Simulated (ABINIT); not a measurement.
Two runs on NaH (Fm-3m).

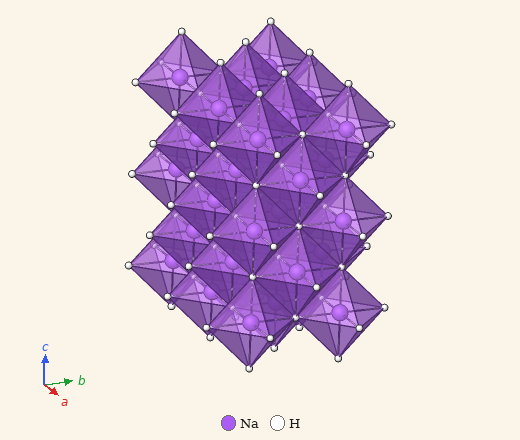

The structure (sodium purple, hydrogen white). 2×1×2 conventional cells are drawn. Some periodic images of atoms are drawn too.

The structure is cubic, space group Fm-3m (No. 225). The conventional cell has a = 4.773 Å, b = 4.773 Å, c = 4.773 Å, α = 90.00°, β = 90.00°, γ = 90.00°. Na has 6 H at 2.39 Å nearest. Nearest to H lie 6 Na at 2.39 Å. Farther neighbours are not listed.

```cif
data_structure
_symmetry_space_group_name_H-M 'P 1'
_symmetry_Int_Tables_number 1
_cell_length_a 3.3749
_cell_length_b 3.3749
_cell_length_c 3.3749
_cell_angle_alpha 60.000
_cell_angle_beta 60.000
_cell_angle_gamma 60.000
_cell_volume 27.18
loop_
_atom_site_label
_atom_site_type_symbol
_atom_site_fract_x
_atom_site_fract_y
_atom_site_fract_z
_atom_site_occupancy
Na1 Na 0.00000 0.00000 0.00000 1
H2 H 0.50000 0.50000 0.50000 1
```

The cell and positions are those that the Materials Project relaxed with its own functionals (PBE, PBE+U or r2SCAN), kept fixed.

The first (ABINIT, G0W0 on PBE, norm-conserving files, 4×4×4 mesh, 25 bands, screening to 108.8 eV, Godby-Needs plasmon pole) moved the gap on the mesh from 3.83 eV to 5.96 eV.

Question: What gap does the second give (ABINIT, QSGW on PBE, norm-conserving files, 4×4×4 mesh, 25 bands, screening to 108.8 eV, Godby-Needs plasmon pole, carried to self-consistency)?

7.53 eV, that is +1.57 eV from the first. Updating levels and orbitals weakens the screening, and without vertex terms the gap overshoots.

The 4×4×4 mesh is coarse for this cell, which bears on the long-range parts of exchange and screening.

In the updated screening the q = 0 part is built from Kohn-Sham bands under a rigid shift, the other q from the quasiparticle levels.

Wall times in the study that this comes from, which may hold more runs than are used here (ABINIT, PBE, NaH, 2 atoms, cutoff 38 Ha), all on 4 MPI ranks of Intel Xeon Platinum 8488C (Sapphire Rapids), shared host:

| run | k-mesh | bands | screening cutoff | frequencies | runs | wall time |
| --- | --- | --- | --- | --- | --- | --- |
| SCF | 8×8×8 | – | – | – | 1 | 6.3 s |
| states at fixed density | 4×4×4 | 29 | – | – | 1 | 2.9 s |
| screening | 4×4×4 | 25 | 4 Ha | plasmon pole | 1 | 2.9 s |
| G0W0 self-energy | 4×4×4 | 25 | 4 Ha | plasmon pole | 1 | 2.9 s |
| QSGW self-energy, one cycle | 4×4×4 | 25 | 4 Ha | plasmon pole | 6 | 18 to 23 s each |
| screening, one cycle | 4×4×4 | 25 | 4 Ha | plasmon pole | 10 | 1.9 to 3.1 s each |

Each time is that of one step. Some steps read the files of earlier runs, which need not all be listed here.

[Paths, hosts, dates, memory and timing lines, banners, echoed tables and standing remarks are left out of the program output.]

[Logs are printed without paths, hosts, clocks, repeated set-up lines and the standing remarks that a program may print on its own settings, such as how far it seeks lower states.]

[Runs of the session that timed out or met a known fault of the program may be left out.]

[Hosts, paths, dates, database ids (printed as entryN), source tags and the programs' standing remarks are cut or masked in the printed files.]

[G0W0 gaps are taken among the corrected bands and points alone; a level outside them can change the order at an edge.]

[Where the unnamed code stands beside ABINIT at settings called matched, ABINIT's density can come from a denser mesh and the files from another edition; pairs whose starting gaps differed by over 0.03 eV were left out, so agreement reads better than it is.]
